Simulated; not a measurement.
# H_S (+1) in a 72-atom cell of CdS (P6_3mc)

Wanted: the geometry of H_S at charge +1 in CdS (P6_3mc), and the states that it brings. We take a cell of 72 host atoms with 1 S taken out and 1 H put in.

Program: an electronic-structure code. Level of theory: plane-wave PAW DFT, r2SCAN; relaxation and single points of a defect supercell at fixed charge in a uniform background. Results are calculated unless marked as measured.

## 1. The starting structure

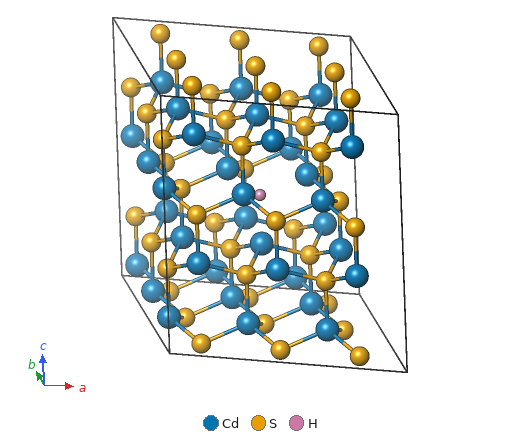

The starting structure, seen slightly off an axis (cadmium blue, sulfur orange, hydrogen pink). Some periodic images of atoms are drawn too.

The cell holds 72 atoms: 36 Cd, 35 S and 1 H. Cell: a = 12.492 Å, b = 12.492 Å, c = 13.535 Å, α = 90.0°, β = 90.0°, γ = 120.0°. It derives from CdS (space group P6_3mc). Nearest the centre at fractional (0.556, 0.444, 0.438): H35 at 0.00 Å, Cd30 at 2.54 Å, Cd62 at 2.54 Å, Cd38 at 2.54 Å, Cd33 at 2.55 Å, S32 at 4.15 Å, S28 at 4.15 Å, S64 at 4.15 Å. The cell carries charge +1.

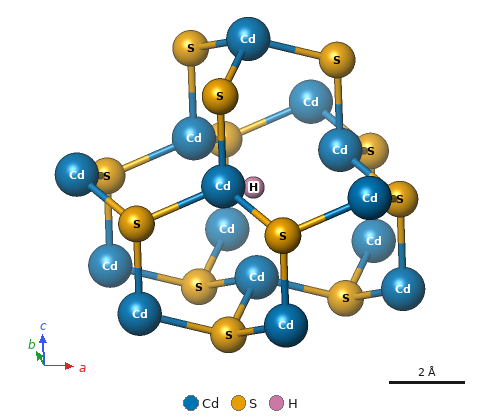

The atoms within 5 Å of the centre.

The host's dielectric constants go in as inputs: (6.29, 6.29, 6.38) for the electrons alone, (9.82, 9.82, 10.49) with the ions, computed on the host (DFPT, PBEsol, on the r2SCAN cell), and a cell off the functional's own equilibrium shifts the ionic part.

The cell's shortest repeat is 12.5 Å.

## 2. Geometry, r2SCAN

Each atom starts 0.05 Å or so off its site in a random direction: a symmetric start keeps its symmetry, and would miss off-centre moves and Jahn–Teller distortions. Forces are taken at one point at (¼, ¼, ¼). The cell holds 1 electron fewer than the neutral one, with a uniform background that keeps it neutral on the whole.

qp1.relax/input.yaml

```yaml
crystal:
  lattice:
    - [12.49167814, -9.0e-08, 0.0]
    - [-6.245839, 10.81811065, 0.0]
    - [0.0, 0.0, 13.53501593]
  atoms:
    - { symbol: Cd, position: [0.22222222, 0.11111111, 0.25005261] }
    - { symbol: Cd, position: [0.11111111, 0.22222222, 5.261e-05] }
    - { symbol: S, position: [0.22222222, 0.11111111, 0.43844739] }
    - { symbol: S, position: [0.11111111, 0.22222222, 0.18844739] }
    - { symbol: Cd, position: [0.22222222, 0.11111111, 0.75005261] }
    - { symbol: Cd, position: [0.11111111, 0.22222222, 0.50005261] }
    - { symbol: S, position: [0.22222222, 0.11111111, 0.93844739] }
    - { symbol: S, position: [0.11111111, 0.22222222, 0.68844739] }
    - { symbol: Cd, position: [0.22222222, 0.44444444, 0.25005261] }
    - { symbol: Cd, position: [0.11111111, 0.55555556, 5.261e-05] }
    - { symbol: S, position: [0.22222222, 0.44444444, 0.43844739] }
    - { symbol: S, position: [0.11111111, 0.55555556, 0.18844739] }
    - { symbol: Cd, position: [0.22222222, 0.44444444, 0.75005261] }
    - { symbol: Cd, position: [0.11111111, 0.55555556, 0.50005261] }
    - { symbol: S, position: [0.22222222, 0.44444444, 0.93844739] }
    - { symbol: S, position: [0.11111111, 0.55555556, 0.68844739] }
    - { symbol: Cd, position: [0.22222222, 0.77777778, 0.25005261] }
    - { symbol: Cd, position: [0.11111111, 0.88888889, 5.261e-05] }
    - { symbol: S, position: [0.22222222, 0.77777778, 0.43844739] }
    - { symbol: S, position: [0.11111111, 0.88888889, 0.18844739] }
    - { symbol: Cd, position: [0.22222222, 0.77777778, 0.75005261] }
    - { symbol: Cd, position: [0.11111111, 0.88888889, 0.50005261] }
    - { symbol: S, position: [0.22222222, 0.77777778, 0.93844739] }
    - { symbol: S, position: [0.11111111, 0.88888889, 0.68844739] }
    - { symbol: Cd, position: [0.55555556, 0.11111111, 0.25005261] }
    - { symbol: Cd, position: [0.44444444, 0.22222222, 5.261e-05] }
    - { symbol: S, position: [0.55555556, 0.11111111, 0.43844739] }
    - { symbol: S, position: [0.44444444, 0.22222222, 0.18844739] }
    - { symbol: Cd, position: [0.55555556, 0.11111111, 0.75005261] }
    - { symbol: Cd, position: [0.44444444, 0.22222222, 0.50005261] }
    - { symbol: S, position: [0.55555556, 0.11111111, 0.93844739] }
    - { symbol: S, position: [0.44444444, 0.22222222, 0.68844739] }
    - { symbol: Cd, position: [0.55555556, 0.44444444, 0.25005261] }
    - { symbol: Cd, position: [0.44444444, 0.55555556, 5.261e-05] }
    - { symbol: H, position: [0.55555556, 0.44444444, 0.43844739] }
    - { symbol: S, position: [0.44444444, 0.55555556, 0.18844739] }
    - { symbol: Cd, position: [0.55555556, 0.44444444, 0.75005261] }
    - { symbol: Cd, position: [0.44444444, 0.55555556, 0.50005261] }
    - { symbol: S, position: [0.55555556, 0.44444444, 0.93844739] }
    - { symbol: S, position: [0.44444444, 0.55555556, 0.68844739] }
    - { symbol: Cd, position: [0.55555556, 0.77777778, 0.25005261] }
    - { symbol: Cd, position: [0.44444444, 0.88888889, 5.261e-05] }
    - { symbol: S, position: [0.55555556, 0.77777778, 0.43844739] }
    - { symbol: S, position: [0.44444444, 0.88888889, 0.18844739] }
    - { symbol: Cd, position: [0.55555556, 0.77777778, 0.75005261] }
    - { symbol: Cd, position: [0.44444444, 0.88888889, 0.50005261] }
    - { symbol: S, position: [0.55555556, 0.77777778, 0.93844739] }
    - { symbol: S, position: [0.44444444, 0.88888889, 0.68844739] }
    - { symbol: Cd, position: [0.88888889, 0.11111111, 0.25005261] }
    - { symbol: Cd, position: [0.77777778, 0.22222222, 5.261e-05] }
    - { symbol: S, position: [0.88888889, 0.11111111, 0.43844739] }
    - { symbol: S, position: [0.77777778, 0.22222222, 0.18844739] }
    - { symbol: Cd, position: [0.88888889, 0.11111111, 0.75005261] }
    - { symbol: Cd, position: [0.77777778, 0.22222222, 0.50005261] }
    - { symbol: S, position: [0.88888889, 0.11111111, 0.93844739] }
    - { symbol: S, position: [0.77777778, 0.22222222, 0.68844739] }
    - { symbol: Cd, position: [0.88888889, 0.44444444, 0.25005261] }
    - { symbol: Cd, position: [0.77777778, 0.55555556, 5.261e-05] }
    - { symbol: S, position: [0.88888889, 0.44444444, 0.43844739] }
    - { symbol: S, position: [0.77777778, 0.55555556, 0.18844739] }
    - { symbol: Cd, position: [0.88888889, 0.44444444, 0.75005261] }
    - { symbol: Cd, position: [0.77777778, 0.55555556, 0.50005261] }
    - { symbol: S, position: [0.88888889, 0.44444444, 0.93844739] }
    - { symbol: S, position: [0.77777778, 0.55555556, 0.68844739] }
    - { symbol: Cd, position: [0.88888889, 0.77777778, 0.25005261] }
    - { symbol: Cd, position: [0.77777778, 0.88888889, 5.261e-05] }
    - { symbol: S, position: [0.88888889, 0.77777778, 0.43844739] }
    - { symbol: S, position: [0.77777778, 0.88888889, 0.18844739] }
    - { symbol: Cd, position: [0.88888889, 0.77777778, 0.75005261] }
    - { symbol: Cd, position: [0.77777778, 0.88888889, 0.50005261] }
    - { symbol: S, position: [0.88888889, 0.77777778, 0.93844739] }
    - { symbol: S, position: [0.77777778, 0.88888889, 0.68844739] }
  host:
    repeats: [3, 3, 2]
    atoms:
      - { symbol: Cd, position: [0.66666667, 0.33333333, 0.50010522] }
      - { symbol: Cd, position: [0.33333333, 0.66666667, 0.00010522] }
      - { symbol: S, position: [0.66666667, 0.33333333, 0.87689478] }
      - { symbol: S, position: [0.33333333, 0.66666667, 0.37689478] }
total_charge: 1
basis:
  ecutwfc: 500
  xc_grid: 2
hamiltonian:
  xc: r2scan
  pseudopotentials: { kind: paw, paw: { folder: soft_1 } }
kpoints:
  mp_grid: { grid: [1, 1, 1], shift: [0.25, 0.25, 0.25] }
scf:
  occupations: { method: fixed }
  max_iter: 60
output:
  forces: true
  charged_corrections:
    epsilon: [6.29, 6.29, 6.38]
    static_epsilon: [9.82, 9.82, 10.49]
    defect_position: [0.555556, 0.444444, 0.438447]
relax:
  f_tol: 0.02
  max_steps: 80
  random_displacement: { amplitude: 0.05, seed: 9839 }
checkpoint:
  write: "../qp1.relax.run"
  compress: false
  write_wavefunctions: true
  write_every: 100000
```

Command:

```console
$ dft run input.yaml --threads 32 --pin off --max-ram 56524MiB --backend cuda --events-out ev --progress --plain --runs-dir out --max-vram 78GiB
```

The program printed:

```text
[... repeated set-up lines and file paths are left out, and long positions are rounded to six places ...]
Engine: dft, aarch64-unknown-linux-gnu
[...]
Pseudopotential: Cd, paw, valence charge 20, recommended cutoff 500 eV (meta_gga), soft_1/Cd.paw
Pseudopotential: S, paw, valence charge 6, recommended cutoff 500 eV (meta_gga), soft_1/S.paw
Pseudopotential: H, paw, valence charge 1, recommended cutoff 500 eV (meta_gga), soft_1/H.paw
Functional definition: r2SCAN
[...]
Crystal: 72 atoms, lattice volume = 1829.073 Å³
Basis set: ecut = 500 eV, 46549 PW (Γ), exchange–correlation on 192×192×200 points (8 copies of the dense FFT grid, shifted against one another)
Bands: 558, of which v1, the nominal top of the filled ones, is band 465 counted from 1 (464 counted from 0)
[...]
SCF 1 converged in 7 iterations: F = -329438.732960 eV  dr2 = 7.57e-6
[...]
relax step   1: F+E_penalty+E_count = -329438.73296032 eV  Δ(F+E_penalty+E_count) = +0.000e0 eV  max|allowed force component| = 8.275e-1 eV/Å  Δτ_max = 0.0000 Å  (7 SCF iters, dr2 threshold 1.00e-5 eV [...]
[... the SCF cycles and remarks between the steps are left out from here to the last step ...]
relax step   9: F+E_penalty+E_count = -329439.84099433 eV  Δ(F+E_penalty+E_count) = -5.021e-2 eV  max|allowed force component| = 1.050e-1 eV/Å  Δτ_max = 0.1934 Å  (6 SCF iters, dr2 threshold 1.53e-5 e [...]
relax step  10: F+E_penalty+E_count = -329439.85828103 eV  Δ(F+E_penalty+E_count) = -1.729e-2 eV  max|allowed force component| = 1.122e-1 eV/Å  Δτ_max = 0.1611 Å  (7 SCF iters, dr2 threshold 2.78e-6 e [...]
[...]
relax step  12: F+E_penalty+E_count = -329439.86202124 eV  Δ(F+E_penalty+E_count) = -6.131e-4 eV  max|allowed force component| = 7.374e-3 eV/Å  Δτ_max = 0.0109 Å  (6 SCF iters, accepted)
[...]
SCF converged after 2 iterations
[...]
```

It took 19 s on 1 × NVIDIA GB200 with 32 threads of Arm Neoverse V2, shared host; peak memory 2.8 GiB.

Step by step:

```csv
step,energy less that of the first step (eV),largest force component (eV/Å)
1,0.0000,0.8275
2,-0.6957,0.2001
3,-0.7417,0.0778
4,-0.7614,0.1676
5,-0.8192,0.3438
6,-0.8881,0.3503
7,-0.9791,0.2074
8,-1.0578,0.2092
9,-1.1080,0.1050
10,-1.1253,0.1122
11,-1.1284,0.0255
12,-1.1291,0.0074
```

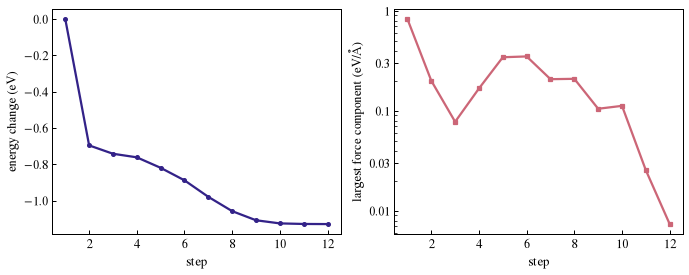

Energy and largest force along the relaxation.

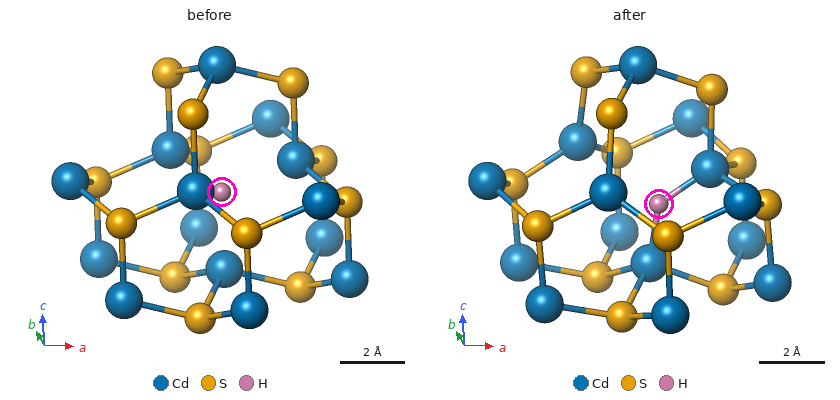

Before and after: the atoms that start within 5 Å of the centre. H35, which moves most, is ringed if it is among them.

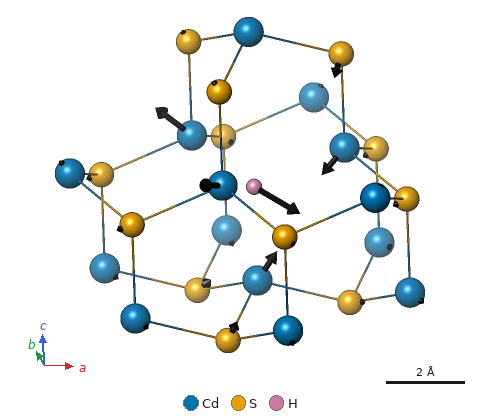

Displacements in the relaxation from the typed sites near the centre, exaggerated, the mean shift taken out; the longest in the cell stands for 0.66 Å.

The atoms that moved most (Å, from the sites as typed, ahead of the random displacement, the mean shift of all atoms taken out):

```csv
atom,dx,dy,dz,length
H35,0.458,0.279,-0.389,0.662
Cd30,-0.028,-0.561,0.188,0.592
Cd38,-0.484,0.264,0.178,0.579
Cd62,-0.184,-0.100,-0.235,0.314
Cd33,0.159,0.089,0.251,0.310
S64,-0.052,-0.035,-0.194,0.203
S28,0.029,0.124,0.105,0.165
S36,0.119,-0.038,0.102,0.161
```

The largest force component ends at 0.0074 eV/Å, within the tolerance of 0.02 eV/Å. The energy fell by 1.13 eV, counted from the randomly displaced start.

Neighbours of H35 at the end:

```csv
atom,distance (Å)
Cd62,1.931
Cd33,1.942
Cd38,3.537
Cd30,3.570
S60,3.571
S67,3.665
S59,3.675
S36,3.875
S28,3.884
```

## 3. Levels and charges at this geometry

Defect states can disperse in a cell of this size, so the energy is taken again at a 2×2×2 shifted mesh, on the relaxed structure. This run also reports how far each state near the gap is spread.

The sampling is now a 2×2×2 shifted mesh.

qp1.point/input.yaml

```yaml
crystal:
  checkpoint: "../qp1.relax.run"
  host: checkpoint
total_charge: 1
basis:
  ecutwfc: 500
  xc_grid: 2
hamiltonian:
  xc: r2scan
  pseudopotentials: { kind: paw, paw: { folder: soft_1 } }
kpoints:
  mp_grid: { grid: [2, 2, 2], shift: [0.5, 0.5, 0.5] }
scf:
  occupations: { method: fermi_dirac, width: 0.01 }
  max_iter: 60
output:
  forces: true
  eigenvalues: true
  charged_corrections:
    epsilon: [6.29, 6.29, 6.38]
    static_epsilon: [9.82, 9.82, 10.49]
    defect_position: [0.555556, 0.444444, 0.438447]
  eigenstates: { localisation: true }
  populations: true
  band_densities: [{ bands: [v1, v1] }, { bands: [c1, c1] }]
  write_density: true
  write_potential: true
  volumetric_format: npy
  elf: true
checkpoint:
  read: "../qp1.relax.run"
  write: "../qp1.point.run"
  compress: false
  write_wavefunctions: false
  write_every: 100000
```

The program printed:

```text
crystal.checkpoint: the structure is that of <dir>, a `relax` run, at its step 12: its result, under r2scan at a charge of 1 e; 72 atoms read, 0 with a starting moment; crystal.structure_sha256 for th [...]
[...]
Crystal: 72 atoms, lattice volume = 1829.073 Å³
Basis set: ecut = 500 eV, 46549 PW (Γ), exchange–correlation on 192×192×200 points (8 copies of the dense FFT grid, shifted against one another)
Bands: 558, of which v1, the nominal top of the filled ones, is band 465 counted from 1 (464 counted from 0)
[...]
SCF iter   2: F=—  HF=-329439.136597 eV  |F-HF|=—  |Δ(HF+E_count)|=   2.05e-2  Δρ=4.00e-4  dr2=2.66e-3  dr2_τ=5.59e-5  ethr=1.14e-6  ⟨swp⟩=1.5  Hψ=2548  notcnv=0
[...]
SCF iter   5: F=—  HF=-329439.161791 eV  |F-HF|=—  |Δ(HF+E_count)|=   5.02e-6  Δρ=1.03e-5  dr2=1.58e-6  dr2_τ=5.92e-8  ethr=1.25e-9  ⟨swp⟩=2.0  Hψ=3768  notcnv=0
SCF iter   6: F=—  HF=-329439.161791 eV  |F-HF|=—  |Δ(HF+E_count)|=   6.21e-8  Δρ=2.28e-6  dr2=1.29e-7  dr2_τ=7.08e-9  ethr=1.70e-10  ⟨swp⟩=2.2  Hψ=3900  notcnv=0
[...]
SCF 1 converged in 7 iterations: F = -329439.161791 eV  dr2 = 1.44e-8
[...]
SCF converged after 7 iterations
[...]
--- Löwdin populations: 72 sites ---
[...]
spilling = 0.006949 (of n_electrons = 930.000000)
--- Band densities, each state counted as filled ---
[...]
```

Elapsed: 7.4 s, on 1 × NVIDIA GB200 with 32 threads; peak memory 4.2 GiB.

Under r2SCAN at a 2×2×2 shifted mesh the largest force component on this structure is 0.03 eV/Å.

States next to the filling edge at the first k-point, on the run's own zero (eigenstates.tsv). The participation number counts the atoms that a state is spread over, of 72; bands count from 0.

```csv
spin,band,energy (eV),occupation,participation,largest share on,share
both,459,5.736,2.00,40.1,S72,0.05
both,460,5.801,2.00,44.3,S44,0.05
both,461,5.816,2.00,45.3,S31,0.04
both,462,5.833,2.00,46.2,S44,0.04
both,463,5.964,2.00,45.8,S55,0.04
both,464,6.011,2.00,41.6,S71,0.04
both,465,8.771,0.00,59.6,Cd62,0.04
both,466,9.246,0.00,26.6,Cd30,0.13
both,467,9.331,0.00,37.3,Cd38,0.10
both,468,9.507,0.00,29.0,Cd33,0.10
both,469,9.736,0.00,53.9,Cd30,0.05
```

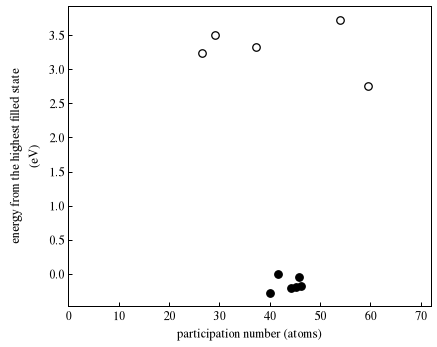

States next to the filling edge at the first k-point: energy against spread. Filled marks are occupied, open marks empty.

Under r2SCAN at the first k-point of a 2×2×2 shifted mesh, the highest filled state is spread over 42 of 72 atoms, and the lowest empty one, 2.76 eV above it, is spread over 60 of 72 atoms.

From the caveats of place-levels on the r2SCAN run of this state at a 2×2×2 shifted mesh, each cut to its opening words:

- charge +1: it parts from the run at its places by a charge that spreads by about 4.2 Å along one vector (1.9 Å or more is wide), by its potential at epsilon [6.29, 6.29, [...]
- charge +1: its displacements don't fall off away from the defect: farther atoms stand 0.045 Å off the host's places

## 4. What came out

| Property | Result |
| --- | --- |
| charge | +1 |
| total moment | none, the run has no spin polarisation |
| energy gained in the first finished relaxation of this state as set up | 1.13 eV, from the randomly displaced start |
| largest displacement from the ideal sites | 0.66 Å |
| neighbours of H35 | Cd 1.93, Cd 1.94, Cd 3.54, Cd 3.57, S 3.57, S 3.67, S 3.67 Å |
| move of H35 off its site | 0.66 Å |
| highest filled state at the first k-point | spread over 42 of 72 atoms |
| lowest empty state at the first k-point | 2.76 eV above it, spread over 60 of 72 atoms |

**Reading.** At charge +1 the cell relaxes by 1.13 eV from its start (a figure that depends in part on that start) in its first finished relaxation; after the last one (r2SCAN) atoms stand up to 0.66 Å from the ideal sites; at the first k-point the highest filled state is spread over 42 of 72 atoms and the lowest empty one lies 2.76 eV above it. place-levels (r2SCAN) holds charge +1 at 0 μB, and puts (+2/+1) at 0.00 eV (with band filling) and (+1/0) at 2.10 eV (no change of the lowest state) above the valence top, with a gap of 1.63 eV. The energy fell by 1.129 eV from the randomly displaced start; against the sites as typed, H35 ends farthest off, by 0.66 Å, once the mean shift is taken out. H35 ends 0.66 Å from where it was put, so the defect's name tells the start alone. Against a neutral run at the same places, place-levels reads the difference in charge as wide (4.20 Å where it is widest against the cell, wide from 1.87 Å); the carrier so read can be that of either run. What this leaves open: r2SCAN makes the gap too small and tends to spread out bound carriers; spin–orbit coupling, which can matter with heavy atoms, is left out.

[Logs are printed without paths, hosts, clocks, repeated set-up lines and the standing remarks that a program may print on its own settings, such as how far it seeks lower states.]

[Hosts, paths, dates, database ids (printed as entryN), source tags and the programs' standing remarks are cut or masked in the printed files.]

[A defect's name tells the site on which it was built; relaxed atoms can leave that site.]

[For some hosts the program warned that the k-mesh of the response run may be too coarse for force constants and the static dielectric constant; such warnings are not shown here.]
